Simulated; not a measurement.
System: EuP2Rh2, space group I4/mmm.

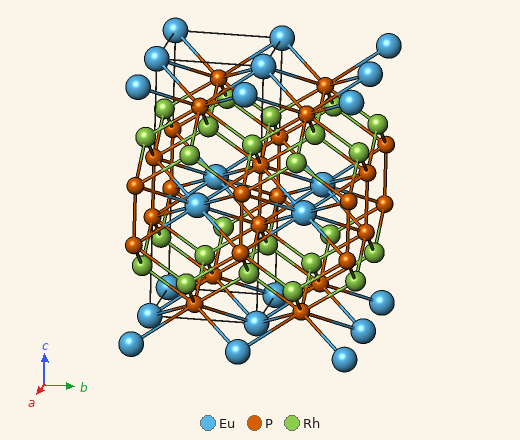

The structure (europium blue, phosphorus orange, rhodium green). 2×2×1 conventional cells are drawn. Some periodic images of atoms are drawn too.

Symmetry: I4/mmm, No. 139, tetragonal system. Conventional cell: a = 4.022 Å, b = 4.022 Å, c = 9.912 Å, α = 90.00°, β = 90.00°, γ = 90.00°. Nearest to Eu lie 8 P at 3.07 Å and 8 Rh at 3.19 Å. P has 1 P at 2.29 Å and 4 Rh at 2.41 Å and 4 Eu at 3.07 Å nearest. Nearest to Rh lie 4 P at 2.41 Å and 4 Rh at 2.84 Å and 4 Eu at 3.19 Å. Farther neighbours are not listed.

```cif
data_structure
_symmetry_space_group_name_H-M 'P 1'
_symmetry_Int_Tables_number 1
_cell_length_a 5.7140
_cell_length_b 5.7140
_cell_length_c 5.7140
_cell_angle_alpha 138.789
_cell_angle_beta 138.789
_cell_angle_gamma 59.697
_cell_volume 80.17
loop_
_atom_site_label
_atom_site_type_symbol
_atom_site_fract_x
_atom_site_fract_y
_atom_site_fract_z
_atom_site_occupancy
Eu1 Eu 0.00000 0.00000 0.00000 1
P2 P 0.61562 0.61562 0.00000 1
P3 P 0.38438 0.38438 0.00000 1
Rh4 Rh 0.75000 0.25000 0.50000 1
Rh5 Rh 0.25000 0.75000 0.50000 1
```

Method: PBEsol with U = 6 eV on Eu f; plane-wave spin-polarised DFT, collinear, default PAW files, self-consistent single point. Settings: cutoff 420 eV, 12×12×12 k-mesh, Fermi-Dirac occupations, smearing width 0.1 eV, search for lower states off, initial order ferro +, supercell matrix ([1, 0, 0], [0, 1, 0], [0, 0, 1]), start orbitals atoms, PAW set soft 2, starting moments 7 0 0 0 0 μB. The run is spin-polarised. Functional: PBEsol with U = 6 eV on Eu f. The cell is a computed entry of a database, at its computed volume; whether it is the phase that this substance takes at low temperature was not checked, so the results belong to this structure alone. The program's own search for lower states was off in the run that this rests on. The 4f shell is half filled, so it carries no orbital moment to first order.

Question: What does the calculation give for the site moment?

By Hund's rule a half-filled 4f shell holds seven parallel spins, so Eu carries about 7 μB. The site moments add up to 6.76 μB, near the cell's 6.96 μB; the rest lies between the atoms. Symmetry leaves 3 kinds of site among the 5 atoms, and equivalent atoms carry values of equal size. Of the site moment by atom, the largest in size is 6.82 μB, on Eu1.

Site moment by atom:

| atom | site moment (μB) |
| --- | --- |
| Eu1 | 6.82 |
| P2 | -0.01 |
| P3 | -0.01 |
| Rh4 | -0.02 |
| Rh5 | -0.02 |

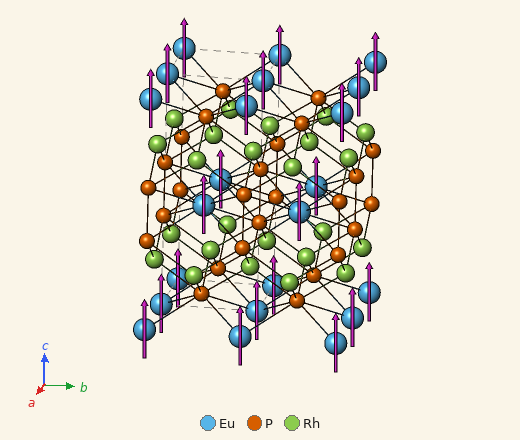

Site moment as arrows, the longest 6.82 μB. Up and down stand for the sign. Arrows give size and sign along the axis of quantisation, drawn up and down the page. 2×2×1 conventional cells are drawn.

Measured cost: 25 s on 4 threads of Arm Neoverse V2, shared host (SCF, PBEsol+U, spin-polarised, EuP2Rh2, 5 atoms, k-mesh 12×12×12, cutoff 420 eV).

[Logs and program files are shortened in this print: banners, set-up blocks, solver, clock and traceback lines can be left out without a mark of their own.]

[Logs are printed without paths, hosts, clocks, repeated set-up lines and the standing remarks that a program may print on its own settings, such as how far it seeks lower states.]

[Hosts, paths, dates, database ids (printed as entryN), source tags and the programs' standing remarks are cut or masked in the printed files.]

[Where a cell is said to come from a database of computed structures, the database is the Materials Project.]
